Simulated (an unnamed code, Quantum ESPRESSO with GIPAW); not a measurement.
**How far relaxation moves the shieldings of CF4**

Shieldings are sensitive to bond lengths. How much do they change when the atoms of CF4 are relaxed?

Main program and level: Quantum ESPRESSO with GIPAW 8.0dev (patched build); DFT, PBEsol, plane-wave PAW (pslibrary 1.0.0 recipes), relaxation.

### Step 1. Starting point

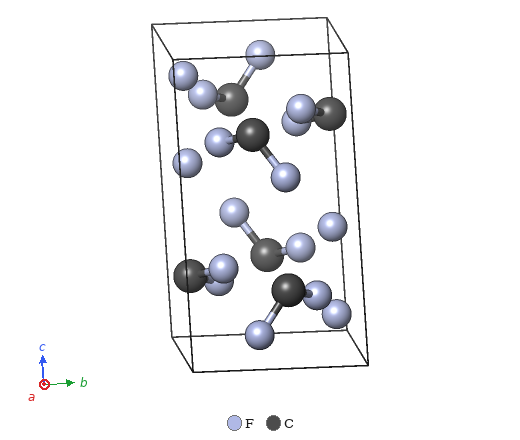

Start, viewed slightly off an axis; fluorine light blue, carbon dark grey. This picture shows the conventional cell, with its axes. Bonds to atoms that aren't drawn are left out. Some periodic images of atoms are drawn too.

Coordinates:

```cif
data_structure
_symmetry_space_group_name_H-M 'P 1'
_symmetry_Int_Tables_number 1
_cell_length_a 4.7384
_cell_length_b 4.7384
_cell_length_c 8.4028
_cell_angle_alpha 116.025
_cell_angle_beta 116.025
_cell_angle_gamma 54.239
_cell_volume 133.20
loop_
_atom_site_label
_atom_site_type_symbol
_atom_site_fract_x
_atom_site_fract_y
_atom_site_fract_z
_atom_site_occupancy
F1 F 0.10800 0.60800 0.71400 1
F2 F 0.39200 0.89200 0.78600 1
F3 F 0.89200 0.39200 0.28600 1
F4 F 0.60800 0.10800 0.21400 1
F5 F 0.56400 0.35800 0.60600 1
F6 F 0.64200 0.43600 0.89400 1
F7 F 0.43600 0.64200 0.39400 1
F8 F 0.35800 0.56400 0.10600 1
C9 C 0.42700 0.57300 0.75000 1
C10 C 0.57300 0.42700 0.25000 1
```

### Step 2. Relaxation

The free atoms are relaxed at fixed cell.

Input file relax.in:

```
&control
  calculation = 'relax'
  prefix = 'x'
  outdir = './tmp/'
  pseudo_dir = './'
  nstep = 50
  forc_conv_thr = 6.0d-04
  etot_conv_thr = 1.0d-05
/
&system
  ibrav = 0
  nat = 10
  ntyp = 2
  ecutwfc = 50
  ecutrho = 330
  nbnd = 32
/
&electrons
  conv_thr = 1.0d-08
  mixing_beta = 0.7
  electron_maxstep = 100
/
&ions
/
ATOMIC_SPECIES
  F 18.998 F.pbesol-n-kjpaw_psl.1.0.0-gipaw.UPF
  C 12.011 C.pbesol-n-kjpaw_psl.1.0.0-gipaw.UPF
CELL_PARAMETERS angstrom
  4.21750000 -2.16000000 0.00000000
  4.21750000 2.16000000 0.00000000
  -4.14229350 0.00000000 7.31089290
ATOMIC_POSITIONS crystal
  F 0.10800000 0.60800000 0.71400000
  F 0.39200000 0.89200000 0.78600000
  F 0.89200000 0.39200000 0.28600000
  F 0.60800000 0.10800000 0.21400000
  F 0.56400000 0.35800000 0.60600000
  F 0.64200000 0.43600000 0.89400000
  F 0.43600000 0.64200000 0.39400000
  F 0.35800000 0.56400000 0.10600000
  C 0.42700000 0.57300000 0.75000000
  C 0.57300000 0.42700000 0.25000000
K_POINTS automatic
  4 4 2 0 0 0
```

On the command line:

```sh
mpirun -np 4 pw.x -nk 4 -in relax.in > relax.out
```

What it wrote:

```text
using ibrav=0 with symmetry is DISCOURAGED, use correct ibrav instead

     bravais-lattice index     =            0
     lattice parameter (alat)  =       8.9544  a.u.
     unit-cell volume          =     898.8886 (a.u.)^3
     number of atoms/cell      =           10
     number of atomic types    =            2
     number of electrons       =        64.00
     number of Kohn-Sham states=           32
     kinetic-energy cutoff     =      50.0000  Ry
     charge density cutoff     =     330.0000  Ry
     scf convergence threshold =      1.0E-08
     mixing beta               =       0.7000
     number of iterations used =            8  plain     mixing
     energy convergence thresh.=      1.0E-05
     force convergence thresh. =      6.0E-04
     Exchange-correlation= SLA-PW-PSX-PSC
                           (   1   4  10   8   0   0   0)
     nstep                     =           50

     celldm(1)=   8.954372  celldm(2)=   0.000000  celldm(3)=   0.000000
     celldm(4)=   0.000000  celldm(5)=   0.000000  celldm(6)=   0.000000

     crystal axes: (cart. coord. in units of alat)
               a(1) = (   0.890059  -0.455845   0.000000 )
               a(2) = (   0.890059   0.455845   0.000000 )
               a(3) = (  -0.874187   0.000000   1.542887 )

     reciprocal axes: (cart. coord. in units 2 pi/alat)
               b(1) = (  0.561760 -1.096863  0.318289 )
               b(2) = (  0.561760  1.096863  0.318289 )
               b(3) = ( -0.000000  0.000000  0.648136 )

     PseudoPot. # 1 for F  read from file:
     ./F.pbesol-n-kjpaw_psl.1.0.0-gipaw.UPF

     PseudoPot. # 2 for C  read from file:
     ./C.pbesol-n-kjpaw_psl.1.0.0-gipaw.UPF

     atomic species   valence    mass     pseudopotential
     F                 7.00    18.99800     F ( 1.00)
     C                 4.00    12.01100     C ( 1.00)

      4 Sym. Ops., with inversion, found ( 2 have fractional translation)

   Cartesian axes

     site n.     atom                  positions (alat units)
         1        F      tau(   1) = (   0.0131124   0.2279226   1.1016214  )
         2        F      tau(   2) = (   0.4557244   0.2279226   1.2127092  )
         3        F      tau(   3) = (   0.8928182  -0.2279226   0.4412657  )
         4        F      tau(   4) = (   0.4502061  -0.2279226   0.3301778  )
         5        F      tau(   5) = (   0.2908768  -0.0939041   0.9349896  )
         6        F      tau(   6) = (   0.1779600  -0.0939041   1.3793410  )
         7        F      tau(   7) = (   0.6150538   0.0939041   0.6078975  )
         8        F      tau(   8) = (   0.7279706   0.0939041   0.1635460  )
         9        C      tau(   9) = (   0.2344184   0.0665534   1.1571653  )
        10        C      tau(  10) = (   0.6715122  -0.0665534   0.3857218  )

     number of k points=    14
                       cart. coord. in units 2pi/alat
        k(    1) = (   0.0000000   0.0000000   0.0000000), wk =   0.0625000
        k(    2) = (   0.0000000   0.0000000  -0.3240678), wk =   0.0625000
        k(    3) = (   0.1404401   0.2742158   0.0795723), wk =   0.2500000
        k(    4) = (   0.1404401   0.2742158  -0.2444955), wk =   0.2500000
        k(    5) = (  -0.2808802  -0.5484317  -0.1591445), wk =   0.1250000
        k(    6) = (  -0.2808802  -0.5484317  -0.4832123), wk =   0.1250000
        k(    7) = (   0.2808802  -0.0000000   0.1591445), wk =   0.1250000
        k(    8) = (   0.2808802  -0.0000000  -0.1649233), wk =   0.1250000
        k(    9) = (  -0.1404401  -0.8226475  -0.0795723), wk =   0.2500000
        k(   10) = (  -0.1404401  -0.8226475  -0.4036400), wk =   0.2500000
        k(   11) = (   0.0000000  -0.5484317   0.0000000), wk =   0.1250000
        k(   12) = (   0.0000000  -0.5484317  -0.3240678), wk =   0.1250000
        k(   13) = (  -0.5617605   0.0000000  -0.3182890), wk =   0.0625000
        k(   14) = (  -0.5617605   0.0000000  -0.6423568), wk =   0.0625000

     Dense  grid:    91009 G-vectors     FFT dimensions: (  54,  54,  96)

     Smooth grid:    42941 G-vectors     FFT dimensions: (  45,  45,  72)

     Check: negative core charge=   -0.000006

     Initial potential from superposition of free atoms

     starting charge      63.9999, renormalised to      64.0000
     Starting wfcs are   40 randomized atomic wfcs

     Self-consistent Calculation

     iteration #  1     ecut=    50.00 Ry     beta= 0.70
     Davidson diagonalization with overlap
     ethr =  1.00E-02,  avg # of iterations =  2.0

     total energy              =    -506.03380320 Ry
     estimated scf accuracy    <       0.90010695 Ry

     iteration #  2     ecut=    50.00 Ry     beta= 0.70
     Davidson diagonalization with overlap
     ethr =  1.41E-03,  avg # of iterations =  4.0

     total energy              =    -506.31935002 Ry
     estimated scf accuracy    <       0.90909396 Ry

     iteration #  3     ecut=    50.00 Ry     beta= 0.70
     Davidson diagonalization with overlap
     ethr =  1.41E-03,  avg # of iterations =  2.0

     total energy              =    -506.45801472 Ry
     estimated scf accuracy    <       0.02279618 Ry

     iteration #  4     ecut=    50.00 Ry     beta= 0.70
     Davidson diagonalization with overlap
     ethr =  3.56E-05,  avg # of iterations =  5.0

[...]
End of self-consistent calculation
     [one-electron energies left out]

!    total energy              =    -506.49467257 Ry
     total all-electron energy =     -1745.476778 Ry
[...]
The total energy is the sum of the following terms:
     one-electron contribution =    -296.77758626 Ry
     hartree contribution      =     178.30931454 Ry
     xc contribution           =     -84.30903213 Ry
     ewald contribution        =    -206.15838531 Ry
     one-center paw contrib.   =     -97.55898341 Ry

     convergence has been achieved in   7 iterations

     Forces acting on atoms (cartesian axes, Ry/au):

[...]
Total force =     0.002238     Total SCF correction =     0.000018
     Energy error            =      1.6E-05 Ry
     Gradient error          =      6.0E-04 Ry/Bohr

     number of scf cycles    =  14
     number of bfgs steps    =  13

     energy             old  =    -506.4946566087 Ry
     energy             new  =    -506.4946725745 Ry

     CASE: energy            _new < energy            _old

     new trust radius        =       0.0016054117 bohr
     new conv_thr            =            1.0E-10 Ry

ATOMIC_POSITIONS (crystal)
[...]
XML data file
     NEW-OLD atomic charge density approx. for the potential

     Check: negative core charge=   -0.000006

     Self-consistent Calculation

[...]
Threshold (ethr) on eigenvalues was too large:
     Diagonalizing with lowered threshold

[...]
End of self-consistent calculation
     [one-electron energies left out]

!    total energy              =    -506.49467788 Ry
     total all-electron energy =     -1745.476784 Ry
[...]
The total energy is the sum of the following terms:
     one-electron contribution =    -296.70889320 Ry
     hartree contribution      =     178.27593805 Ry
     xc contribution           =     -84.30721417 Ry
     ewald contribution        =    -206.19553997 Ry
     one-center paw contrib.   =     -97.55896859 Ry

     convergence has been achieved in   6 iterations

     Forces acting on atoms (cartesian axes, Ry/au):

[...]
Total force =     0.001730     Total SCF correction =     0.000011
     Energy error            =      5.3E-06 Ry
     Gradient error          =      6.4E-04 Ry/Bohr

     number of scf cycles    =  15
     number of bfgs steps    =  14

     energy             old  =    -506.4946725745 Ry
     energy             new  =    -506.4946778787 Ry

     CASE: energy            _new < energy            _old

     new trust radius        =       0.0017659529 bohr
     new conv_thr            =            1.0E-10 Ry

ATOMIC_POSITIONS (crystal)
[...]
XML data file
     NEW-OLD atomic charge density approx. for the potential

     Check: negative core charge=   -0.000006

     Self-consistent Calculation

[...]
Threshold (ethr) on eigenvalues was too large:
     Diagonalizing with lowered threshold

[...]
total energy              =    -506.49468174 Ry
[...]
iteration #  2     ecut=    50.00 Ry     beta= 0.70
     Davidson diagonalization with overlap
     ethr =  4.37E-09,  avg # of iterations =  2.0

     total energy              =    -506.49468205 Ry
     estimated scf accuracy    <       0.00000081 Ry

     iteration #  3     ecut=    50.00 Ry     beta= 0.70
     Davidson diagonalization with overlap
     ethr =  1.26E-09,  avg # of iterations =  2.0

     total energy              =    -506.49468225 Ry
     estimated scf accuracy    <       0.00000008 Ry

     iteration #  4     ecut=    50.00 Ry     beta= 0.70
     Davidson diagonalization with overlap
     ethr =  1.21E-10,  avg # of iterations =  2.0

     total energy              =    -506.49468225 Ry
     estimated scf accuracy    <          3.8E-09 Ry

     iteration #  5     ecut=    50.00 Ry     beta= 0.70
     Davidson diagonalization with overlap
     ethr =  5.88E-12,  avg # of iterations =  2.9

     total energy              =    -506.49468225 Ry
     estimated scf accuracy    <          5.2E-10 Ry

     iteration #  6     ecut=    50.00 Ry     beta= 0.70
     Davidson diagonalization with overlap
     ethr =  8.18E-13,  avg # of iterations =  2.0

     End of self-consistent calculation
     [one-electron energies left out]

!    total energy              =    -506.49468225 Ry
     total all-electron energy =     -1745.476788 Ry
     estimated scf accuracy    <          3.2E-11 Ry

     The total energy is the sum of the following terms:
     one-electron contribution =    -296.70480451 Ry
     hartree contribution      =     178.27406067 Ry
     xc contribution           =     -84.30706974 Ry
     ewald contribution        =    -206.19790065 Ry
     one-center paw contrib.   =     -97.55896803 Ry

     convergence has been achieved in   6 iterations

     Forces acting on atoms (cartesian axes, Ry/au):

[...]
atom    6 type  1   force =    -0.00019284   -0.00008737   -0.00010166
     atom    7 type  1   force =    -0.00019284    0.00008737   -0.00010166
     atom    8 type  1   force =     0.00019284    0.00008737    0.00010166
     atom    9 type  2   force =     0.00000000   -0.00030022    0.00000000
     atom   10 type  2   force =    -0.00000000    0.00030022   -0.00000000

     Total force =     0.001289     Total SCF correction =     0.000007
     Energy error            =      4.4E-06 Ry
     Gradient error          =      4.0E-04 Ry/Bohr

     bfgs converged in  16 scf cycles and  15 bfgs steps
     (criteria: energy <  1.0E-05 Ry, force <  6.0E-04 Ry/Bohr)

     End of BFGS Geometry Optimization

     Final energy             =    -506.4946822537 Ry

     File ./tmp/x.bfgs deleted, as requested
Begin final coordinates

ATOMIC_POSITIONS (crystal)
[...]
F                0.7041174926        0.4298513057        0.8982220343
F                0.4298513057        0.7041174926        0.3982220343
F                0.2958825074        0.5701486943        0.1017779657
C                0.4584153223        0.5415846777        0.7500000000
C                0.5415846777        0.4584153223        0.2500000000
End final coordinates

     XML data file, charge density, pseudopotentials, collected wavefunctions

   JOB DONE.
```

Run time: 3.7 min. Hardware: 4 MPI ranks of Arm Neoverse V2, shared host; peak memory 0.56 GiB.

Relaxation path:

| step | energy less that of the first step (eV) | largest force (eV/Å) |
| --- | --- | --- |
| 1 | 0.0000 | 0.5529 |
| 2 | -0.0317 | 0.3868 |
| 3 | -0.0477 | 0.2096 |
| 4 | -0.0579 | 0.1949 |
| 5 | -0.0659 | 0.1822 |
| 6 | -0.0755 | 0.2122 |
| 7 | -0.0898 | 0.2861 |
| 8 | -0.1102 | 0.3692 |
| 9 | -0.1374 | 0.4097 |
| 10 | -0.1653 | 0.3406 |
| 11 | -0.1827 | 0.2293 |
| 12 | -0.1913 | 0.0856 |
| 13 | -0.1923 | 0.0386 |
| 14 | -0.1925 | 0.0220 |
| 15 | -0.1926 | 0.0173 |
| 16 | -0.1927 | 0.0144 |

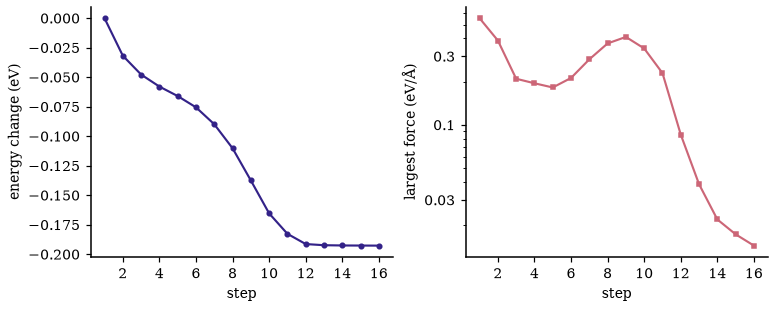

Energy and largest force along the relaxation.

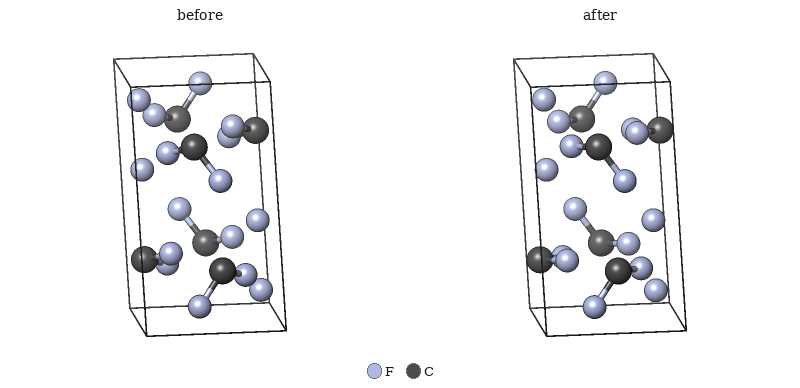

Before and after, at one scale. Bonds to atoms that aren't drawn are left out.

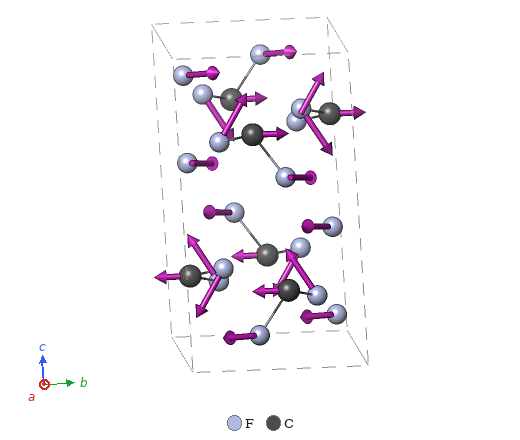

Displacements in the relaxation, exaggerated; the longest in the cell stands for 0.27 Å. Bonds to atoms that aren't drawn are left out. Some periodic images of atoms are drawn too.

The atoms that moved most (Å):

| atom | dx | dy | dz | length |
| --- | --- | --- | --- | --- |
| F7 | 0.219 | 0.147 | 0.031 | 0.265 |
| F6 | 0.219 | -0.147 | 0.031 | 0.265 |
| F8 | -0.219 | 0.147 | -0.031 | 0.265 |
| F5 | -0.219 | -0.147 | -0.031 | 0.265 |
| F4 | -0.037 | 0.127 | 0.204 | 0.244 |
| F1 | -0.037 | -0.127 | 0.204 | 0.244 |
| F2 | 0.037 | -0.127 | -0.204 | 0.244 |
| F3 | 0.037 | 0.127 | -0.204 | 0.244 |

Final coordinates:

```xyz
10
Lattice="4.2175 -2.1600 0.0000 4.2175 2.1600 0.0000 -4.1423 0.0000 7.3109" Properties=species:S:1:pos:R:3 pbc="T T T"
F     0.0247    0.9530    5.4244
F     2.1968    0.9530    5.5420
F     4.2680   -0.9530    1.8865
F     2.0959   -0.9530    1.7689
F     1.1597   -0.5924    4.3995
F     1.0618   -0.5924    6.5668
F     3.1330    0.5924    2.9114
F     3.2309    0.5924    0.7441
C     1.1108    0.1796    5.4832
C     3.1819   -0.1796    1.8277
```

The relaxation ends 19 meV an atom lower, with a largest force of 0.014 eV/Å.

### Step 3. Shieldings on the relaxed structure

The current that a uniform magnetic field induces gives the shielding at each nucleus.

pw.x and gipaw.x (a patched development version of Quantum ESPRESSO), PBEsol, 55 Ry, mesh 4×4×2.

Input file nmr.in:

```
&inputgipaw
  job = 'nmr'
  prefix = 'x'
  tmp_dir = './tmp/'
  restart_mode = 'from_scratch'
  verbosity = 'low'
  q_gipaw = 0.01
  spline_ps = .true.
  conv_threshold = 1.0d-11
  use_nmr_macroscopic_shape = .false.
  pawproj(1) = .true.
  pawproj(2) = .true.
/
```

On the command line:

```sh
mpirun -np 4 gipaw.x -in nmr.in > nmr.out
```

What it wrote:

```text
[banner, memory and clock lines left out]
[a note of our patched build left out]

     Parallelizing q-star over 1 images

     IMPORTANT: XC functional enforced from input :
     Exchange-correlation= PBESOL
                           (   1   4  10   8   0   0   0)
     Any further DFT definition will be discarded
     Please, verify this is what you really want

     Check: negative core charge=   -0.000006
[...]
alpha_pv=     49.0564 eV

     spline_ps is .false., expect some extrapolation errors

     q-space interpolation up to    66.00 Rydberg

     GIPAW job: nmr
     NMR macroscopic correction: no
[...]
Computing the magnetic susceptibility     isolve=0    ethr=  0.1000E-10
     Starting from scratch
     k-point #    1 of    14      pool #  1    cpu time:       0.5
[...]
End of magnetic susceptibility calculation

     f-sum rule (1st term):
           -53.2420         -0.0000         -0.0037
            -0.0000        -53.2451          0.0000
            -0.0037         -0.0000        -53.2401

[...]
Atom  1  F   pos: (  0.005218  0.201119  1.144755)  Total sigma:         201.49
[...]
F       1    anisotropy:    165.23    eta:    0.0314
[...]
Atom  2  F   pos: (  0.463619  0.201119  1.169576)  Total sigma:         201.49
[...]
Atom  3  F   pos: (  0.900712 -0.201119  0.398132)  Total sigma:         201.49
[...]
Atom  4  F   pos: (  0.442312 -0.201119  0.373311)  Total sigma:         201.49
[...]
Atom  5  F   pos: (  0.244752 -0.125023  0.928475)  Total sigma:         198.73
[...]
F       5    anisotropy:    159.60    eta:    0.0151
[...]
Atom  6  F   pos: (  0.224085 -0.125023  1.385855)  Total sigma:         198.73
[...]
Atom  7  F   pos: (  0.661178  0.125023  0.614412)  Total sigma:         198.73
[...]
Atom  8  F   pos: (  0.681846  0.125023  0.157032)  Total sigma:         198.73
[...]
Atom  9  C   pos: (  0.234418  0.037912  1.157165)  Total sigma:          30.37
[...]
C       9    anisotropy:      1.11    eta:    0.1449
[...]
Atom 10  C   pos: (  0.671512 -0.037912  0.385722)  Total sigma:          30.37
[...]
```

The job ended after 5 min (4 MPI ranks; peak memory 0.4 GiB).

Before and after:

| site | atom no. | mean bond before (Å) | after (Å) | σ_iso before (ppm) | after (ppm) |
| --- | --- | --- | --- | --- | --- |
| F(1) | 1 | 1.324 | 1.335 | 208.7 | 201.5 |
| F(2) | 5 | 1.326 | 1.331 | 200.6 | 198.7 |
| C | 9 | 1.325 | 1.333 | 33.0 | 30.4 |

### Step 4. Results

```
σ_iso of F(1) : 201.5 ppm
σ_iso of F(2) : 198.7 ppm
σ_iso of C    : 30.4 ppm
```

What this shows: The largest change of shielding is -7.2 ppm, on F(1). The largest move of an atom is 0.265 Å in the cell's frame. Groups such as CF4 often reorient fast at room temperature, which averages anisotropies and couplings that this rigid-lattice calculation keeps whole. This build of gipaw.x prints that it is not audited and that its numbers are no references by themselves. The session's other runs are not shown; 0 of its 12 runs failed.

[Banner, clock, file and message-heading lines were taken out of the pw.x and gipaw.x logs.]

[Logs are printed without paths, hosts, clocks, repeated set-up lines and the standing remarks that a program may print on its own settings, such as how far it seeks lower states.]

[Hosts, paths, dates, database ids (printed as entryN), source tags and the programs' standing remarks are cut or masked in the printed files.]
